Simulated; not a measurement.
**Cl_C in SiC (P6_3mc), charge +1**

Aim: the structure, spin and electronic states of Cl_C in SiC (P6_3mc) with charge +1. The model is a cell of 108 host atoms with 1 C taken out and 1 Cl put in.

Main program and level: unnamed code; plane-wave PAW DFT, r2SCAN; relaxation and single points of a defect supercell at fixed charge in a uniform background.

## Step 1: The structure

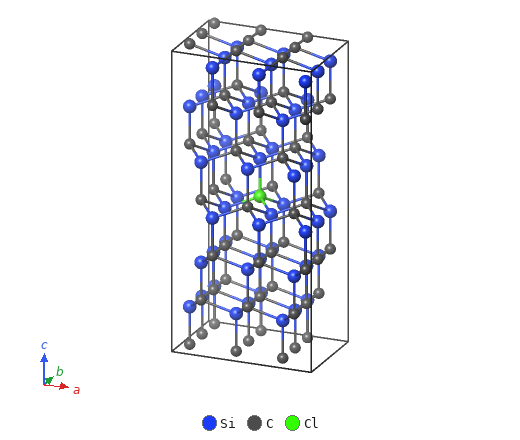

Start, viewed slightly off an axis; silicon blue, carbon dark grey, chlorine green. Bonds to atoms that aren't drawn are left out. Some periodic images of atoms are drawn too.

The cell holds 108 atoms: 54 Si, 53 C and 1 Cl. Its edges and angles: a = 9.236 Å, b = 9.236 Å, c = 15.108 Å, α = 90.0°, β = 90.0°, γ = 120.0°. It derives from SiC (space group P6_3mc). Nearest the centre at fractional (0.556, 0.444, 0.542): Cl59 at 0.00 Å, Si89 at 1.89 Å, Si53 at 1.89 Å, Si101 at 1.89 Å, Si51 at 1.89 Å, C23 at 3.08 Å, C47 at 3.08 Å, C11 at 3.08 Å. The cell carries charge +1.

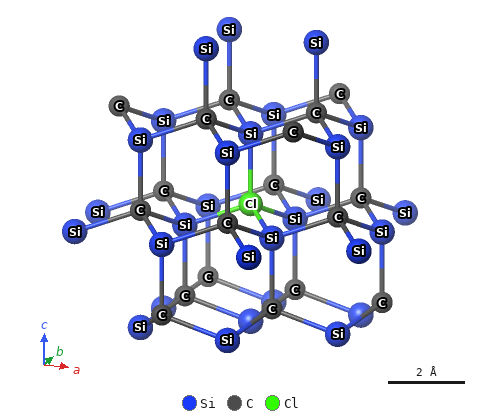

The atoms within 5 Å of the centre.

Known beforehand: the electronic dielectric constant, (7.09, 7.09, 7.35), and the static one, (10.43, 10.43, 10.95), computed on the host (DFPT, PBEsol, on the r2SCAN cell), and a cell off the functional's own equilibrium shifts the ionic part.

The cell's shortest repeat is 9.2 Å.

The total moment is held at 2 μB.

## Step 2: Relaxing the atoms, r2SCAN

Each atom starts 0.05 Å or so off its site in a random direction: a symmetric start keeps its symmetry, and would miss off-centre moves and Jahn–Teller distortions. Forces are taken at one point at (¼, ¼, ¼). The cell holds 1 electron fewer than the neutral one, with a uniform background that keeps it neutral on the whole. The moment is locked at 2 μB to get this spin state; other moments, where tried, are runs of their own.

The input, qp1_M2.relax/input.yaml:

```yaml
crystal:
  lattice:
    - [3.07866498, 0.0, 0.0]
    - [-1.53933249, 2.66620208, 0.0]
    - [0.0, 0.0, 15.1078644]
  atoms:
    - { symbol: Si, position: [0.33333333, 0.66666667, 0.8329854] }
    - { symbol: Si, position: [0.66666667, 0.33333333, 0.3329854] }
    - { symbol: Si, position: [0.66666667, 0.33333333, 0.66650102] }
    - { symbol: Si, position: [0.33333333, 0.66666667, 0.16650102] }
    - { symbol: Si, position: [0.0, 0.0, 0.49972248] }
    - { symbol: Si, position: [0.0, 0.0, 0.99972248] }
    - { symbol: C, position: [0.0, 0.0, 0.87436694] }
    - { symbol: C, position: [0.0, 0.0, 0.37436694] }
    - { symbol: C, position: [0.33333333, 0.66666667, 0.70799668] }
    - { symbol: C, position: [0.66666667, 0.33333333, 0.20799668] }
    - { symbol: C, position: [0.66666667, 0.33333333, 0.54152848] }
    - { symbol: C, position: [0.33333333, 0.66666667, 0.04152848] }
  supercell: [3, 3, 1]
  defects: [{ substitution: { at: 58, symbol: Cl } }]
total_charge: 1
basis:
  ecutwfc: 500
  xc_grid: 2
hamiltonian:
  xc: r2scan
  pseudopotentials: { kind: paw, paw: { folder: soft_1 } }
kpoints:
  mp_grid: { grid: [1, 1, 1], shift: [0.25, 0.25, 0.25] }
magnetization:
  spin_polarized: true
  initial_magnetization: 2
  spin_locking: { lock_magnetization: hard }
scf:
  occupations: { method: fixed }
  max_iter: 60
output:
  forces: true
  charged_corrections:
    epsilon: [7.09, 7.09, 7.35]
    static_epsilon: [10.43, 10.43, 10.95]
relax:
  f_tol: 0.02
  max_steps: 80
  random_displacement: { amplitude: 0.05, seed: 1517 }
checkpoint:
  write: "../qp1_M2.relax.run"
  compress: false
  write_wavefunctions: true
  write_every: 100000
```

The run is started by

```console
> dft run input.yaml --threads 4 --pin off --max-ram 15073MiB --backend cpu --events-out ev --progress --plain --runs-dir out
```

Numbers of over 12 decimals in the logs are rounded to 6 here.

Output:

```text
[... repeated set-up lines and file paths are left out, and long positions are rounded to six places ...]
Warning: This run holds its total moment fixed (magnetization.spin_locking.lock_magnetization: hard) and mixes its density by anderson or broyden (scf.mixing.algorithm, typed or taken by auto). [...]
Engine: dft, x86_64-unknown-linux-gnu
Pseudopotentials: kind: paw
Pseudopotential: Si, paw, valence charge 4, recommended cutoff 500 eV (meta_gga), soft_1/Si.paw
Pseudopotential: C, paw, valence charge 4, recommended cutoff 500 eV (meta_gga), soft_1/C.paw
Pseudopotential: Cl, paw, valence charge 7, recommended cutoff 500 eV (meta_gga), soft_1/Cl.paw
Functional definition: r2SCAN
  parameter k0 = 0.174
  parameter k1 = 0.065
  parameter a1 = 4.9479
  exchange = r2scan_x(k0 = k0, k1 = k1, a1 = a1)
  correlation = r2scan_c
Crystal: 108 atoms, lattice volume = 1116.095 Å³
Basis set: ecut = 500 eV, 28399 PW (Γ), exchange–correlation on 144×144×240 points (8 copies of the dense FFT grid, shifted against one another)
Bands: 326, of which v1, the nominal top of the filled ones, is band 217 counted from 1 (216 counted from 0)
Symmetry: 1 space group operations
k-points: 1
Non-local potential: Si, projectors of the file, l = 0: 2, l = 1: 2, l = 2: 1
Non-local potential: C, projectors of the file, l = 0: 2, l = 1: 2, l = 2: 1
Non-local potential: Cl, projectors of the file, l = 0: 2, l = 1: 2, l = 2: 1
PAW form: soft (Blöchl's): semilocal exchange-correlation on the pseudo side does not see the compensation charge
PAW frozen core: Si, regenerated for the run's functional (the file was generated under x = pbe(κ = 0.804, μ = 0.219515), c = pbe(β = 0.066725))
PAW frozen core: C, regenerated for the run's functional (the file was generated under x = pbe(κ = 0.804, μ = 0.219515), c = pbe(β = 0.066725))
PAW frozen core: Cl, regenerated for the run's functional (the file was generated under x = pbe(κ = 0.804, μ = 0.219515), c = pbe(β = 0.066725))
PAW one-centre angular grid: Si, 302 points (default); XC on 160 Gauss nodes
PAW one-centre angular grid: C, 302 points (default); XC on 219 of its mesh's 2255 points in the sphere
PAW one-centre angular grid: Cl, 302 points (default); XC on 160 Gauss nodes
Initial density: superposition of atomic densities (chi_scale 0.1, normalization cell, long waves kept (reshape's long-wave potential 0.56 eV rms))
Starting moments: Σ|m| = 2 μB on 108 of 108 sites
Initial wavefunctions: pseudopotential atomic-orbital guess
Functional: x = r2scan, c = r2scan; τ floored in thin density (d = 2e-4 eV/Å³)
SCF iter   1: F=—  HF=-49052.598669 eV  |F-HF|=—  |Δ(HF+E_count)|=         —  Δρ=7.42e-2 (↑7.33e-2 ↓7.42e-2)  dr2=3.72e2  dr2_τ=7.60e0  dr2_m=1.77e-2  M=2.000 μB ∫|m|=2.001 μB  β_m=1.20  ethr=3.10e-3  ⟨swp⟩=5.0  Hψ=2224  notcnv=0  defer=210
preconditioner: auto → Resta (q_TF=auto, 2.331 Å⁻¹)  ε∞=3.8  [insulator: Δε(μ)=0.493 eV  Ē_g=13.795 eV  n_scr=244 (ndim 8)  ℏωp=23.2 eV  f_vac=0.000  ε∞_Penn≈3.8]
spin=Collinear: Resta preconditioning applied to the charge; magnetization (m = ρ↑ − ρ↓) channel mixes plain (no charge-response kernel on spin).
SCF iter   2: F=—  HF=-48982.172907 eV  |F-HF|=—  |Δ(HF+E_count)|=    7.04e1  Δρ=4.29e-2 (↑4.24e-2 ↓4.29e-2)  dr2=1.15e2  dr2_τ=4.25e-1  dr2_m=3.93e-2  M=2.000 μB ∫|m|=2.260 μB  β_m=1.20  ethr=3.10e-3  ⟨swp⟩=4.5  Hψ=1131  notcnv=0  defer=213  κ⁻¹=1.0e0(r=1)
SCF iter   3: F=—  HF=-48961.070476 eV  |F-HF|=—  |Δ(HF+E_count)|=    2.11e1  Δρ=1.73e-2 (↑1.73e-2 ↓1.67e-2)  dr2=1.02e1  dr2_τ=5.72e-2  dr2_m=8.78e-2  M=2.000 μB ∫|m|=2.504 μB  β_m=1.20  ethr=3.10e-3  ⟨swp⟩=7.5  Hψ=2287  notcnv=0  defer=214  κ⁻¹=8.2e-2(r=2)
SCF iter   4: F=—  HF=-48961.950329 eV  |F-HF|=—  |Δ(HF+E_count)|=   8.80e-1  Δρ=1.19e-2 (↑1.18e-2 ↓1.19e-2)  dr2=4.58e0  dr2_τ=1.79e-2  dr2_m=4.80e-3  M=2.000 μB ∫|m|=2.186 μB  β_m=1.20  ethr=2.35e-3  ⟨swp⟩=3.0  Hψ=905  notcnv=0  defer=213  κ⁻¹=6.4e-3(r=3)
SCF iter   5: F=—  HF=-48962.469130 eV  |F-HF|=—  |Δ(HF+E_count)|=   5.19e-1  Δρ=4.09e-3 (↑3.90e-3 ↓4.09e-3)  dr2=4.92e-1  dr2_τ=4.36e-3  dr2_m=1.46e-2  M=2.000 μB ∫|m|=2.169 μB  β_m=1.20  ethr=1.05e-3  ⟨swp⟩=6.0  Hψ=817  notcnv=0  defer=214  κ⁻¹=1.3e-3(r=4)
SCF iter   6: F=—  HF=-48962.579475 eV  |F-HF|=—  |Δ(HF+E_count)|=   1.10e-1  Δρ=2.00e-3 (↑2.00e-3 ↓1.90e-3)  dr2=1.51e-1  dr2_τ=7.05e-4  dr2_m=1.12e-3  M=2.000 μB ∫|m|=2.113 μB  β_m=1.20  ethr=1.13e-4  ⟨swp⟩=5.0  Hψ=1116  notcnv=0  defer=214  κ⁻¹=3.9e-4(r=5)
SCF iter   7: F=—  HF=-48962.589507 eV  |F-HF|=—  |Δ(HF+E_count)|=   1.00e-2  Δρ=6.73e-4 (↑6.73e-4 ↓6.65e-4)  dr2=1.58e-2  dr2_τ=1.99e-4  dr2_m=4.48e-4  M=2.000 μB ∫|m|=2.111 μB  β_m=1.20  ethr=3.48e-5  ⟨swp⟩=6.5  Hψ=901  notcnv=0  defer=214  κ⁻¹=1.0e-4(r=6)
SCF iter   8: F=—  HF=-48962.593123 eV  |F-HF|=—  |Δ(HF+E_count)|=   3.62e-3  Δρ=3.51e-4 (↑3.51e-4 ↓3.43e-4)  dr2=2.99e-3  dr2_τ=2.35e-5  dr2_m=1.91e-5  M=2.000 μB ∫|m|=2.099 μB  β_m=1.20  ethr=3.64e-6  ⟨swp⟩=5.0  Hψ=893  notcnv=0  defer=214  κ⁻¹=4.9e-6(r=7)
SCF iter   9: F=—  HF=-48962.593598 eV  |F-HF|=—  |Δ(HF+E_count)|=   4.75e-4  Δρ=1.79e-4 (↑1.70e-4 ↓1.79e-4)  dr2=6.84e-4  dr2_τ=5.44e-6  dr2_m=9.10e-6  M=2.000 μB ∫|m|=2.101 μB  β_m=1.20  ethr=6.88e-7  ⟨swp⟩=2.5  Hψ=1092  notcnv=0  defer=214  κ⁻¹=1.7e-6(r=8)
SCF iter  10: F=—  HF=-48962.594001 eV  |F-HF|=—  |Δ(HF+E_count)|=   4.04e-4  Δρ=4.16e-5 (↑3.83e-5 ↓4.16e-5)  dr2=5.42e-5  dr2_τ=4.62e-7  dr2_m=2.75e-6  M=2.000 μB ∫|m|=2.101 μB  β_m=1.20  ethr=1.58e-7  ⟨swp⟩=2.5  Hψ=879  notcnv=0  defer=214  κ⁻¹=5.7e-7(r=8)
SCF iter  11: F=—  HF=-48962.594025 eV  |F-HF|=—  |Δ(HF+E_count)|=   2.35e-5  Δρ=1.84e-5 (↑1.84e-5 ↓1.81e-5)  dr2=1.41e-5  dr2_τ=5.83e-8  dr2_m=2.06e-7  M=2.000 μB ∫|m|=2.100 μB  β_m=1.20  ethr=2.30e-9  ⟨swp⟩=5.5  Hψ=1966  notcnv=0  κ⁻¹=2.8e-6(r=8)
SCF iter  12: F=—  HF=-48962.594025 eV  |F-HF|=—  |Δ(HF+E_count)|=   1.61e-7  Δρ=9.39e-6 (↑8.87e-6 ↓9.39e-6)  dr2=2.73e-6  dr2_τ=2.16e-8  dr2_m=8.02e-8  M=2.000 μB ∫|m|=2.100 μB  β_m=1.20  ethr=2.30e-9  ⟨swp⟩=5.0  Hψ=1833  notcnv=0  κ⁻¹=8.0e-7(r=8)
SCF iter  13: F=-48962.594025 eV  HF=-48962.594025 eV  |F-HF|=9.37e-8  |Δ(HF+E_count)|=   3.48e-7  Δρ=5.17e-6 (↑5.12e-6 ↓5.17e-6)  dr2=8.01e-7  dr2_τ=5.86e-9  dr2_m=8.95e-9  M=2.000 μB ∫|m|=2.100 μB  ethr=6.29e-10  ⟨swp⟩=4.0  Hψ=1525  notcnv=0
SCF 1 converged in 13 iterations: F = -48962.594025 eV  dr2 = 8.01e-7
  greatest PAW one-centre occupation: 0.927 electrons in one spin orbital (limit 2), on the Cl atom at site 58 (counted from 0), in its partial waves of l = 0
[...]
relax step  11: F+E_penalty+E_count = -48973.01625521 eV  Δ(F+E_penalty+E_count) = -4.384e-3 eV  max|allowed force component| = 2.284e-1 eV/Å  Δτ_max = 0.0487 Å  (8 SCF iters, dr2 threshold 2.17e-5 eV, accepted)
relax step  12: F+E_penalty+E_count = -48973.02482328 eV  Δ(F+E_penalty+E_count) = -8.568e-3 eV  max|allowed force component| = 8.580e-2 eV/Å  Δτ_max = 0.0275 Å  (7 SCF iters, dr2 threshold 5.22e-5 eV, accepted)
relax step  13: F+E_penalty+E_count = -48973.02635260 eV  Δ(F+E_penalty+E_count) = -1.529e-3 eV  max|allowed force component| = 6.605e-2 eV/Å  Δτ_max = 0.0236 Å  (8 SCF iters, dr2 threshold 1.04e-6 eV, accepted)
relax step  14: F+E_penalty+E_count = -48973.02707124 eV  Δ(F+E_penalty+E_count) = -7.186e-4 eV  max|allowed force component| = 1.334e-2 eV/Å  Δτ_max = 0.0151 Å  (8 SCF iters, dr2 threshold 6.16e-7 eV, accepted)
iter 1 solved again at ethr=1.22e-11 eV; its pass at ethr=3.10e-3 eV (dr2=5.30e-8 eV) is discarded
SCF iter   1: F=—  HF=-48973.027071 eV  |F-HF|=—  |Δ(HF+E_count)|=         —  Δρ=1.17e-6 (↑1.17e-6 ↓1.13e-6)  dr2=5.29e-8  dr2_τ=2.39e-10  dr2_m=7.59e-10  M=2.000 μB ∫|m|=2.213 μB  β_m=1.20  ethr=1.22e-11  ⟨swp⟩=1.0  Hψ=1470  notcnv=0  defer=208
SCF iter   2: F=-48973.027071 eV  HF=-48973.027071 eV  |F-HF|=4.91e-9  |Δ(HF+E_count)|=   5.54e-9  Δρ=8.51e-7 (↑8.51e-7 ↓8.27e-7)  dr2=2.92e-8  dr2_τ=8.95e-11  dr2_m=4.72e-11  M=2.000 μB ∫|m|=2.213 μB  ethr=1.22e-11  ⟨swp⟩=2.0  Hψ=1543  notcnv=0
SCF 15 converged in 2 iterations: F = -48973.027071 eV  dr2 = 2.92e-8
relax step  15: F+E_penalty+E_count = -48973.02707124 eV  Δ(F+E_penalty+E_count) = -6.345e-9 eV  max|allowed force component| = 1.335e-2 eV/Å  Δτ_max = 0.0000 Å  (2 SCF iters, accepted)
NSCF: frozen V_eff on 1 k-points
the band table was solved once a step of the walk had ended and its energy, with any forces and stress, was formed, with the checks that follow a solve (3445 applications of the Hamiltonian). They found nothing against the state; [...]
iter 1 solved again at ethr=6.72e-12 eV; its pass at ethr=3.10e-3 eV (dr2=2.92e-8 eV) is discarded
SCF iter   1: F=—  HF=-48973.027071 eV  |F-HF|=—  |Δ(HF+E_count)|=         —  Δρ=8.51e-7 (↑8.51e-7 ↓8.27e-7)  dr2=2.91e-8  dr2_τ=8.96e-11  dr2_m=4.82e-11  M=2.000 μB ∫|m|=2.213 μB  β_m=1.20  ethr=6.72e-12  ⟨swp⟩=1.0  Hψ=1810  notcnv=0
SCF iter   2: F=-48973.027071 eV  HF=-48973.027071 eV  |F-HF|=4.30e-9  |Δ(HF+E_count)|=   3.53e-9  Δρ=6.35e-7 (↑6.32e-7 ↓6.35e-7)  dr2=1.66e-8  dr2_τ=5.07e-11  dr2_m=5.34e-12  M=2.000 μB ∫|m|=2.213 μB  ethr=6.71e-12  ⟨swp⟩=2.5  Hψ=1095  notcnv=0
SCF 16 converged in 2 iterations: F = -48973.027071 eV  dr2 = 1.66e-8
NSCF: frozen V_eff on 1 k-points
the band table was solved once a step of the walk had ended and its energy, with any forces and stress, was formed, with the checks that follow a solve (2107 applications of the Hamiltonian). They found nothing against the state; [...]
SCF converged after 2 iterations
Stability not checked: this state was not tested for a lower state beside it, because the mixer in use, unlike msr1, does not test its closes by its own steps (another_mixer; see scf.mixing.algorithm and scf.lower_state_search)
Magnetization: 2.0000 μB (218.0000 up, 216.0000 down)
Absolute magnetization: 2.2180 μB (∫|ρ↑−ρ↓|, with the PAW one-centre terms)
Spin contamination: 0.0107 ħ² per cell (⟨S²⟩ above its minimum at these occupations)
Per-site moments (μB) at R_I (Å): [(0.00146201, 0.773992), (0.00137577, 0.769475), (0.00472328, 0.771649), [... 105 left out ...]
Free energy (F): -48973.027071 eV
Harris-Foulkes:  -48973.027071 eV  (|F-HF|=4.30e-9)
Internal energy: -48973.027071 eV  (E = F + TS)
E sigma→0 (E₀):  -48973.027071 eV
Fermi energy:    11.638536 (↑ 11.638536, ↓ 9.210318) eV
--- Per-component energies (eV) ---
  E_band       = 1384.990133
  E_kinetic    = 7282.372744
  E_local      = -5180.483976  (includes V_loc(G=0)·N_el)
  E_nonlocal   = 2388.280934
  E_hartree    = 1759.048175
  E_xc         = -5532.350065
  E_vxc        = -6422.787008  (∫ρ·V_xc dr)
  E_paw        = -34040.270419  (= ΣΔE_a)
  E_vpaw       = -499.614777  (= ΣTr[D̂ρ^β])
  E_aug_tail   = 0.000815  (compensation charges beyond the density's cutoff)
  E_vtau       = 299.125085  (kinetic-family band-sum trace: ∫τ·v_τ [+ j·A + Jᵃ·Aᵃ] dr)
  E_ewald      = -15644.048469
  E_core_change = -5.576810  (= ΣΔE_core)
  E_smearing   = -0.000000  (= −TS)
  E_closure    = 0.000000  (closes the sum)
  E_deformation_potential = 18.168546  (in the stress; not in F)
  Σ components = -48973.027071   (vs F -48973.027071, Δ=0.00e0)
--- Forces (eV/Å), atoms counted from 1 ---
  atom   1  Si    -0.00175568     0.00232284    -0.00386622
  atom   2  Si     0.00067861    -0.00164831     0.00324539
  [... 8 atoms left out ...]
  atom  11  C      0.00123267    -0.00442759    -0.00158014
  [... 11 atoms left out ...]
  atom  23  C     -0.00367727     0.00031957     0.00156931
  [... 23 atoms left out ...]
  atom  47  C      0.00230357     0.00009844     0.00039435
  [... 3 atoms left out ...]
  atom  51  Si     0.00061448     0.00078753     0.00019481
  [... 1 atom left out ...]
  atom  53  Si    -0.00533416    -0.00087037    -0.00422307
  [... 5 atoms left out ...]
  atom  59  Cl     0.00700114    -0.00914934     0.01031451
  [... 11 atoms left out ...]
  atom  71  C     -0.01007339     0.00636893     0.00422943
  [... 17 atoms left out ...]
  atom  89  Si    -0.00355816     0.00203741    -0.00319876
  [... 11 atoms left out ...]
  atom 101  Si    -0.00117414     0.01335615    -0.00760676
  [... 5 atoms left out ...]
  atom 107  C      0.00995644     0.00484567     0.00067707
  [... 1 atom left out ...]
  max |Σ_I F_I| component: 1.65e-2 eV/Å
--- Charged-cell corrections in eV (Makov–Payne, q = +1.000 e, ε = [10.430, 10.430, 10.950]) ---
  F (periodic)     = -48973.027071  (uncorrected; the corrections below are reported, never added to it)
  E_corr1          = +0.166523  (monopole, q²α_M/2ε̄L, of the cell on which ε is isotropic)
  F Makov-Payne    = -48972.860549  (F + E_corr1; no measured alignment; for a localised charge, not one spread in a band: unchecked)
  no potential alignment in this run, which stands beside a crystal: run the host's input off dft write-host-input, and read the two finished runs by dft place-levels (neither reads a slab, a wire or a sheet, whose cell leaves a vacuum)
--- Band table (eV) ---
  k-point 0 ↑: bands = ["-9.7933", "-6.4075", "-6.1052", "-5.9701", [... 318 left out ...] "18.1910", "18.2379", "18.2615", "18.2741"]
  k-point 0 ↓: bands = ["-9.7290", "-6.3668", "-6.0720", "-5.9215", [... 318 left out ...] "18.2228", "18.2603", "18.2895", "18.3037"]
--- Relaxed structure (15 steps of the walk, 15 accepted, 0 SCFs on fresh bases) ---
  F+E_penalty+E_count = -48973.02707124 eV   max|allowed force component| = 1.335e-2 eV/Å
  atoms:
    - { symbol: Si, position: [0.111092, 0.221802, 0.834395] }
    - { symbol: Si, position: [0.220011, 0.109352, 0.331166] }
    [... 8 atoms left out ...]
    - { symbol: C, position: [0.220787, 0.109364, 0.542640] }
    [... 11 atoms left out ...]
    - { symbol: C, position: [0.219202, 0.444699, 0.542029] }
    [... 23 atoms left out ...]
    - { symbol: C, position: [0.549564, 0.106219, 0.544153] }
    [... 3 atoms left out ...]
    - { symbol: Si, position: [0.555069, 0.444613, 0.704552] }
    [... 1 atom left out ...]
    - { symbol: Si, position: [0.293856, 0.314872, 0.492741] }
    [... 5 atoms left out ...]
    - { symbol: Cl, position: [0.554076, 0.445525, 0.542959] }
    [... 11 atoms left out ...]
    - { symbol: C, position: [0.554998, 0.780346, 0.542052] }
    [... 17 atoms left out ...]
    - { symbol: Si, position: [0.700919, 0.299052, 0.487352] }
    [... 11 atoms left out ...]
    - { symbol: Si, position: [0.684768, 0.705592, 0.492822] }
    [... 5 atoms left out ...]
    - { symbol: C, position: [0.890381, 0.778960, 0.542679] }
    [... 1 atom left out ...]
```

Run time: 6.6 min. Hardware: 4 threads of Intel Xeon 6975P-C (Granite Rapids), shared host; peak memory 5.4 GiB.

The steps of the relaxation:

```csv
step,energy less that of the first step (eV),largest force component (eV/Å)
1,0.0000,11.4893
2,-6.7749,5.4147
3,-9.9348,1.4965
4,-10.2642,0.6481
5,-10.3962,0.1675
6,-10.4070,0.0744
7,-10.4085,0.0581
8,-10.4089,0.0595
9,-10.4112,0.0768
10,-10.4178,0.1474
11,-10.4222,0.2284
12,-10.4308,0.0858
13,-10.4323,0.0660
14,-10.4330,0.0133
15,-10.4330,0.0133
```

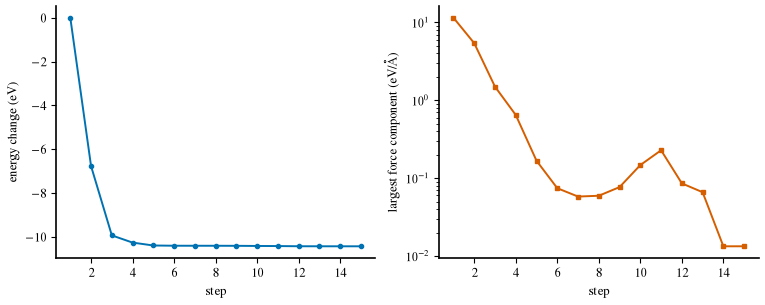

Energy and largest force along the relaxation.

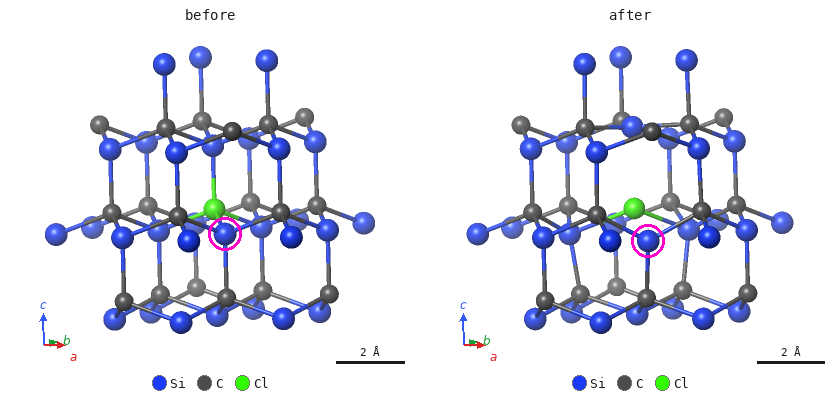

Before and after: the atoms that start within 5 Å of the centre. Si89, which moves most, is ringed if it is among them.

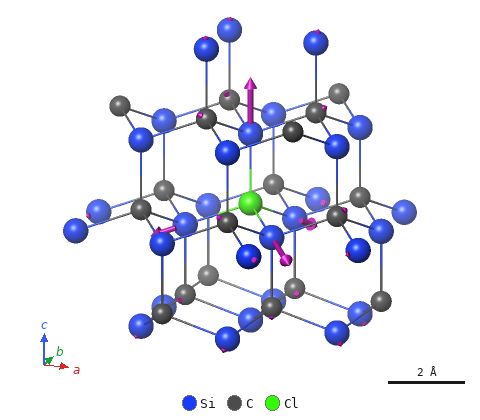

Displacements in the relaxation from the typed sites near the centre, exaggerated, the mean shift taken out; the longest in the cell stands for 0.58 Å.

The atoms that moved most (Å, from the sites as typed, ahead of the random displacement, the mean shift of all atoms taken out):

```csv
atom,dx,dy,dz,length
Si89,0.478,-0.275,-0.196,0.585
Si51,-0.002,0.001,0.566,0.566
Si53,-0.276,-0.148,-0.114,0.334
Si101,-0.010,0.311,-0.113,0.331
C95,0.018,0.047,0.033,0.060
C47,-0.030,-0.040,0.031,0.058
C93,0.039,0.029,0.029,0.056
C45,-0.004,-0.048,0.028,0.056
```

The largest force component ends at 0.0133 eV/Å, within the tolerance of 0.02 eV/Å. The energy fell by 10.43 eV, counted from the randomly displaced start.

Neighbours of Cl59 at the end:

```csv
atom,distance (Å)
Si101,2.214
Si53,2.215
Si51,2.441
Si89,2.492
C71,3.088
C23,3.089
C11,3.092
C107,3.093
C57,3.104
C95,3.113
C47,3.113
C45,3.124
C93,3.126
C104,3.131
C56,3.131
C92,3.150
```

[end of part 1 of 2]

[Logs are printed without paths, hosts, clocks, repeated set-up lines and the standing remarks that a program may print on its own settings, such as how far it seeks lower states.]

[Hosts, paths, dates, database ids (printed as entryN), source tags and the programs' standing remarks are cut or masked in the printed files.]

[A defect's name tells the site on which it was built; relaxed atoms can leave that site.]

[For some hosts the program warned that the k-mesh of the response run may be too coarse for force constants and the static dielectric constant; such warnings are not shown here.]
